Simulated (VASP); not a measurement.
# HgTe: density of states

Coloradoite (HgTe) (space group F4̄3m, No. 216), with a = 6.517 Å. A PBEsol calculation by VASP (9 × 9 × 9 k-points). The cell was relaxed with PBEsol. Zero is the Fermi level.

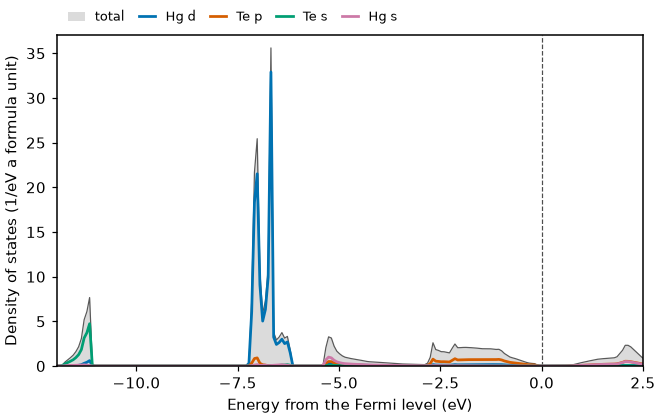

The density of states at the Fermi level is 8.1 × 10⁻⁵ per eV and formula unit. That is little: over the 2 eV below, the mean is 1.3, so the Fermi level sits in a dip. The filled states reach without a break from zero down to about −5.4 eV and hold 6 electrons a formula unit. Below them, between −7.2 and −6.2 eV, lie states for 10 electrons: mostly Hg d (about 85 %). PBEsol puts such filled d levels too high, by one to three eV. Below them, between −11.8 and −11.1 eV, lie states for 2 electrons: mostly Te s (about 60 %). The curves by orbital and the shares of the total count only what lies inside spheres round the atoms; the rest lies between them. Spin–orbit coupling is left out; with Hg and Te in the crystal it would split and shift some of these bands.

Measured cost: 11 s on 2 MPI ranks of Intel Xeon Platinum 8488C (Sapphire Rapids), shared host (VASP, SCF and DOS, PBEsol, HgTe, 2 atoms, k-mesh 9×9×9, cutoff 400 eV).
